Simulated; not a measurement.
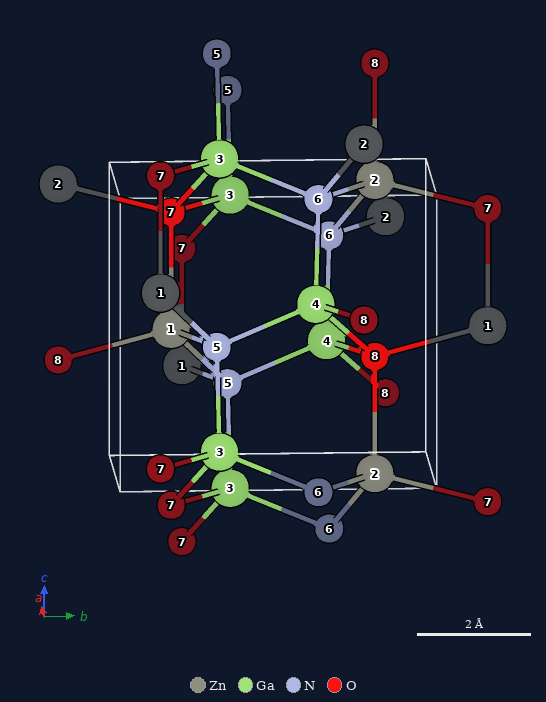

*The input geometry (ball-and-stick view of the cell of the calculation, seen at an oblique angle; neighbours outside the cell are drawn fainter; atoms are numbered from 1 in the order of the input). An atom can appear more than once, as a periodic image.*

# ZnGaNO: single-point calculation

The run: single-point calculation of ZnGaNO (8 atoms in the cell). Method and program: DFT r2SCAN, scalar-relativistic, plane waves, PAW, no spin polarisation.

The structure derives from a Materials Project entry. Figures and captions count atoms from 1; the log counts them from 0 in places.

## Input file
```yaml
crystal:
  lattice:
    - [3.269982, 0.0, 0.0]
    - [0.0, 5.623739, 0.0]
    - [0.0, 0.0, 5.304664]
  atoms:
    - { symbol: Zn, position: [0.5, 0.17842, 0.489966] }
    - { symbol: Zn, position: [0.5, 0.82158, 0.989966] }
    - { symbol: Ga, position: [0.0, 0.347903, 0.007515] }
    - { symbol: Ga, position: [0.0, 0.652097, 0.507515] }
    - { symbol: "N", position: [0.0, 0.339409, 0.366548] }
    - { symbol: "N", position: [0.0, 0.660591, 0.866548] }
    - { symbol: O, position: [0.5, 0.178427, 0.889967] }
    - { symbol: O, position: [0.5, 0.821573, 0.389967] }
basis:
  ecutwfc: 500
  fft_grid_basis: typed
kpoints:
  mp_grid: { grid: [8, 6, 6] }
hamiltonian:
  xc: r2scan
  pseudopotentials: { kind: paw }
scf:
  occupations: { method: gaussian, width: 0.05 }
output:
  forces: true
  stress: true
  eigenvalues: true
  bader: true
  write_density: true
  volumetric_format: npy
```

Launched with:
```bash
dft run input.yaml --threads 2 --pin off --max-ram 4096MiB --backend cpu --events-out ev --progress --plain --runs-dir out
```

## The program's output
```
Engine: dft, aarch64-unknown-linux-gnu
Pseudopotentials: kind: paw
Pseudopotential: Zn, paw, valence charge 12, recommended cutoff 500 eV (meta_gga), Zn.paw
Pseudopotential: Ga, paw, valence charge 13, recommended cutoff 500 eV (meta_gga), Ga.paw
Pseudopotential: N, paw, valence charge 5, recommended cutoff 500 eV (meta_gga), N.paw
Pseudopotential: O, paw, valence charge 6, recommended cutoff 500 eV (meta_gga), O.paw
Functional definition: r2SCAN
  parameter k0 = 0.174
  parameter k1 = 0.065
  parameter a1 = 4.9479
  exchange = r2scan_x(k0 = k0, k1 = k1, a1 = a1)
  correlation = r2scan_c
Crystal: 8 atoms, lattice volume = 97.550 Å³
Basis set: ecut = 500 eV, 2481 PW (Γ), exchange–correlation on 96×180×160 points (64 copies of the dense FFT grid, shifted against one another)
Bands: 44, of which v1, the nominal top of the filled ones, is band 36 counted from 1 (35 counted from 0)
Symmetry: 4 space group operations
Space group: Pmc21 (ITA 26), of the structure as read, at distance tolerance 4.6e-5 Å
k-points: 80 of 288 (time reversal used)
Non-local potential: Zn, projectors of the file, l = 0: 2, l = 1: 2, l = 2: 3, l = 3: 1
Non-local potential: Ga, projectors of the file, l = 0: 2, l = 1: 2, l = 2: 3, l = 3: 1
Non-local potential: N, projectors of the file, l = 0: 2, l = 1: 2, l = 2: 1
Non-local potential: O, projectors of the file, l = 0: 2, l = 1: 2, l = 2: 1
PAW form: soft (Blöchl's): semilocal exchange-correlation on the pseudo side does not see the compensation charge
PAW frozen core: Zn, regenerated for the run's functional (the file was generated under x = pbe(κ = 0.804, μ = 0.2195149727645171), c = pbe(β = 0.06672455060314922))
PAW frozen core: Ga, regenerated for the run's functional (the file was generated under x = pbe(κ = 0.804, μ = 0.2195149727645171), c = pbe(β = 0.06672455060314922))
PAW frozen core: N, regenerated for the run's functional (the file was generated under x = pbe(κ = 0.804, μ = 0.2195149727645171), c = pbe(β = 0.06672455060314922))
PAW frozen core: O, regenerated for the run's functional (the file was generated under x = pbe(κ = 0.804, μ = 0.2195149727645171), c = pbe(β = 0.06672455060314922))
PAW one-centre angular grid: Zn, 590 points (default); XC on 261 of its mesh's 2673 points in the sphere
PAW one-centre angular grid: Ga, 590 points (default); XC on 160 Gauss nodes
PAW one-centre angular grid: N, 302 points (default); XC on 160 Gauss nodes
PAW one-centre angular grid: O, 302 points (default); XC on 160 Gauss nodes
Initial density: superposition of atomic densities (neutral atoms: chi_scale 0, normalization atom), corrected by the library's trained network
Initial wavefunctions: pseudopotential atomic-orbital guess
Functional: x = r2scan, c = r2scan; τ floored in thin density (d = 2e-4 eV/Å³)
SCF iter   1: F=—  HF=-16141.942693 eV  |F-HF|=—  |Δ(HF+E_count)|=         —  Δρ=1.70e-2  dr2=1.32e-1  dr2_τ=2.61e-1  ethr=1.77e-3  ⟨swp⟩=6.1  Hψ=13096  notcnv=0  defer=3
preconditioner: auto → Resta (q_TF=auto, 2.594 Å⁻¹)  ε∞=5.3  [insulator: Δε(μ)=0.744 eV  Ē_g=15.335 eV  σ=0.050 eV  W_gap=1.00  n_scr=34 (ndim 8)  ℏωp=31.9 eV  f_vac=0.026  D(μ)=0.00/eV (n_scr^D=0)  ε∞_Penn≈5.3]
SCF iter   2: F=—  HF=-16142.011943 eV  |F-HF|=—  |Δ(HF+E_count)|=   6.92e-2  Δρ=5.29e-3  dr2=1.89e-2  dr2_τ=9.59e-4  ethr=1.83e-4  ⟨swp⟩=2.4  Hψ=7371  notcnv=0  defer=194
SCF iter   3: F=—  HF=-16142.008181 eV  |F-HF|=—  |Δ(HF+E_count)|=   3.76e-3  Δρ=4.32e-3  dr2=9.17e-3  dr2_τ=2.79e-4  ethr=2.62e-5  ⟨swp⟩=2.0  Hψ=5510  notcnv=0  defer=114
automatic band count: iteration 3 solves 43 bands in place of 44: the levels show a gap, and the empty bands left out lie too high to hold charge; the band table lists the bands solved (type scf.n_extra_bands for more)
SCF iter   4: F=—  HF=-16142.006881 eV  |F-HF|=—  |Δ(HF+E_count)|=   1.30e-3  Δρ=7.36e-4  dr2=3.02e-4  dr2_τ=3.96e-5  ethr=1.27e-5  ⟨swp⟩=2.0  Hψ=4815  notcnv=0  defer=114
SCF iter   5: F=—  HF=-16142.006879 eV  |F-HF|=—  |Δ(HF+E_count)|=   1.80e-6  Δρ=2.86e-4  dr2=6.14e-5  dr2_τ=5.95e-6  ethr=4.20e-7  ⟨swp⟩=2.0  Hψ=6046  notcnv=0  defer=114
SCF iter   6: F=—  HF=-16142.006925 eV  |F-HF|=—  |Δ(HF+E_count)|=   4.57e-5  Δρ=1.77e-4  dr2=1.87e-5  dr2_τ=1.66e-6  ethr=8.53e-8  ⟨swp⟩=2.0  Hψ=5810  notcnv=0  defer=114
SCF iter   7: F=—  HF=-16142.006932 eV  |F-HF|=—  |Δ(HF+E_count)|=   7.30e-6  Δρ=5.58e-5  dr2=2.90e-6  dr2_τ=2.77e-7  ethr=2.60e-8  ⟨swp⟩=2.0  Hψ=4990  notcnv=0  defer=114
SCF iter   8: F=—  HF=-16142.006932 eV  |F-HF|=—  |Δ(HF+E_count)|=   4.80e-7  Δρ=1.47e-5  dr2=1.94e-7  dr2_τ=2.69e-8  ethr=4.02e-9  ⟨swp⟩=2.0  Hψ=6155  notcnv=0  defer=114
SCF iter   9: F=-16142.006932 eV  HF=-16142.006932 eV  |F-HF|=5.72e-9  |Δ(HF+E_count)|=   1.59e-7  Δρ=5.90e-6  dr2=3.51e-8  dr2_τ=1.19e-9  ethr=1.39e-10  ⟨swp⟩=7.8  Hψ=13711  notcnv=0
SCF 1 converged in 9 iterations: F = -16142.006932 eV  dr2 = 3.51e-8
  greatest PAW one-centre occupation: 0.995 electrons in one spin orbital (limit 2), on the Ga atom at site 3 (counted from 0), in its partial waves of l = 2
SCF converged after 9 iterations
Free energy (F): -16142.006932 eV
Harris-Foulkes:  -16142.006932 eV  (|F-HF|=5.72e-9)
Internal energy: -16142.006932 eV  (E = F + TS)
E sigma→0 (E₀):  -16142.006932 eV
Fermi energy:    8.502108 eV
--- Per-component energies (eV) ---
  E_band       = -32.124704
  E_kinetic    = 1100.820588
  E_local      = -8102.698132  (includes V_loc(G=0)·N_el)
  E_nonlocal   = 2292.268824
  E_hartree    = 3527.290492
  E_xc         = -634.163878
  E_vxc        = -600.151664  (∫ρ·V_xc dr)
  E_paw        = -8301.837698  (= ΣΔE_a)
  E_vpaw       = -1811.789255  (= ΣTr[D̂ρ^β])
  E_aug_tail   = 0.001877  (compensation charges beyond the density's cutoff)
  E_vtau       = 34.842407  (kinetic-family band-sum trace: ∫τ·v_τ [+ j·A + Jᵃ·Aᵃ] dr)
  E_ewald      = -6021.894617
  E_core_change = -1.794388  (= ΣΔE_core)
  E_smearing   = -0.000000  (= −TS)
  E_closure    = 0.000000  (closes the sum)
  Σ components = -16142.006932   (vs F -16142.006932, Δ=0.00e0)
--- Forces (eV/Å), atoms counted from 1 ---
  atom   1  Zn     0.00000000    -0.02535780    -0.04129738
  atom   2  Zn     0.00000000     0.02535780    -0.04129738
  atom   3  Ga     0.00000000    -0.04802243    -0.04145877
  atom   4  Ga     0.00000000     0.04802243    -0.04145877
  atom   5  N      0.00000000     0.01314267     0.00951331
  atom   6  N      0.00000000    -0.01314267     0.00951331
  atom   7  O      0.00000000     0.11643795     0.07326846
  atom   8  O      0.00000000    -0.11643795     0.07326846
  max |Σ_I F_I| component: 5.12e-5 eV/Å
--- Stress (GPa, compression-positive) ---
       -6.581956       0.000000      -0.000000
        0.000000      -6.165907      -0.000000
       -0.000000      -0.000000      -6.066664
  P = ⅓ Tr σ = -6.2715 GPa (-62.715 kbar)
--- Band table (eV; the first three rows and the last of 80) ---
  k-point 0: bands = ["-11.7379", "-11.5005", "-7.7960", "-7.6075", "-6.2861", "-6.2799", "-6.2516", "-6.2180", "-6.1483", "-6.1227", "-6.0874", "-6.0384", "-5.3198", "-4.8006", "1.1392", "1.5340", "1.9264", "2.1749", "2.1942", "2.2367", "2.3637", "2.6417", "2.6868", "2.7502", "2.8054", "2.8446", "3.2493", "3.8922", "4.1710", "4.8243", "5.7108", "6.6526", "7.3104", "7.3390", "8.0093", "8.1338", "8.8384", "11.6913", "14.0490", "14.1926", "14.6411", "16.0225", "16.6800"]
  k-point 1: bands = ["-11.7185", "-11.5126", "-7.7720", "-7.6083", "-6.2861", "-6.2807", "-6.2584", "-6.2233", "-6.1394", "-6.1165", "-6.0838", "-6.0415", "-5.3237", "-4.8951", "1.1682", "1.4813", "1.9718", "2.0918", "2.1903", "2.2252", "2.3743", "2.4298", "2.6944", "2.8226", "2.8649", "2.9349", "3.2475", "4.2076", "4.2498", "4.8134", "5.8129", "6.5467", "6.8522", "7.3188", "7.9907", "8.0917", "9.4923", "11.5014", "13.9356", "13.9415", "15.0403", "15.9741", "16.7584"]
  k-point 2: bands = ["-11.6677", "-11.5485", "-7.7136", "-7.6186", "-6.2857", "-6.2827", "-6.2646", "-6.2376", "-6.1216", "-6.1066", "-6.0744", "-6.0501", "-5.3176", "-5.0945", "1.2106", "1.3540", "1.9588", "1.9638", "2.1837", "2.2018", "2.3515", "2.3649", "2.7133", "2.7788", "2.9936", "3.0088", "3.5857", "4.4358", "4.7598", "4.8282", "5.6169", "5.8581", "6.9466", "7.3142", "7.9551", "8.0053", "10.4608", "11.2363", "13.5468", "13.5498", "15.5911", "16.0099", "17.0202"]
  k-point 79: bands = ["-11.3821", "-11.3821", "-7.4295", "-7.4295", "-6.2173", "-6.2173", "-6.1417", "-6.1417", "-6.1039", "-6.1039", "-5.9244", "-5.9244", "-5.0616", "-5.0616", "0.7409", "0.7409", "1.7700", "1.7700", "2.1821", "2.1821", "2.6446", "2.6446", "2.7885", "2.7885", "2.9483", "2.9483", "3.1947", "3.1947", "5.2780", "5.2780", "5.5185", "5.5185", "6.0808", "6.0808", "6.3375", "6.3375", "12.4024", "12.4024", "13.4900", "13.4900", "15.6975", "15.6975", "16.5100"]
--- Bader charges: 8 sites ---
  site symbol  charge [e]  shift [e]
     0     Zn      1.1771     0.0104
     1     Zn      1.1771     0.0104
     2     Ga      1.7261     0.0117
     3     Ga      1.7261     0.0117
     4      N     -1.5903     0.0149
     5      N     -1.5903     0.0149
     6      O     -1.3129     0.0071
     7      O     -1.3129     0.0071
  estimated error of the sums over rays = 2.8e-4 e
```

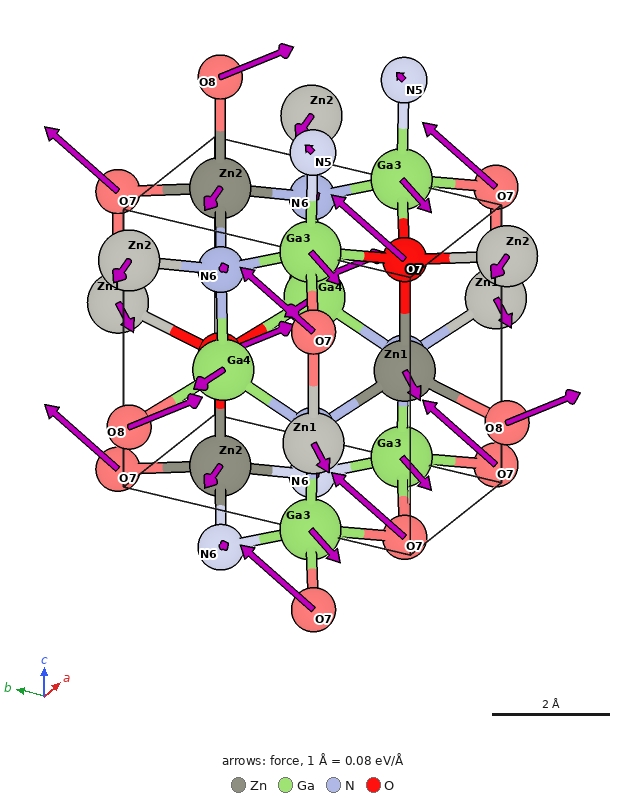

*Forces on the atoms as pink arrows (ball-and-stick view of the cell of the calculation, seen at an oblique angle; neighbours outside the cell are drawn fainter; atoms are numbered from 1 in the order of the input).*

The largest act on O7, O8 (0.14 eV/Å); Ga3, Ga4 (0.06 eV/Å); Zn1, Zn2 (0.05 eV/Å). The geometry is not a stationary point of this energy.

## Results in brief

```tsv
quantity	value
outcome	converged
space group (tolerance 0.01 Å)	Pmc2₁ (26)
electrons treated	72
free energy	−16142.0069 eV
Fermi energy	8.502 eV
gap on the k-point mesh	0.68 eV
pressure	−6.27 GPa
largest force (length of the vector)	0.138 eV/Å
hardware	2 threads of Arm Neoverse N1, 98 GiB of memory available, shared host
wall time	2.6 min (CPU time 5.1 min)
peak memory	0.7 GiB
```

The cell is under a tension of 6.3 GPa at this level, so it is not at its equilibrium volume.
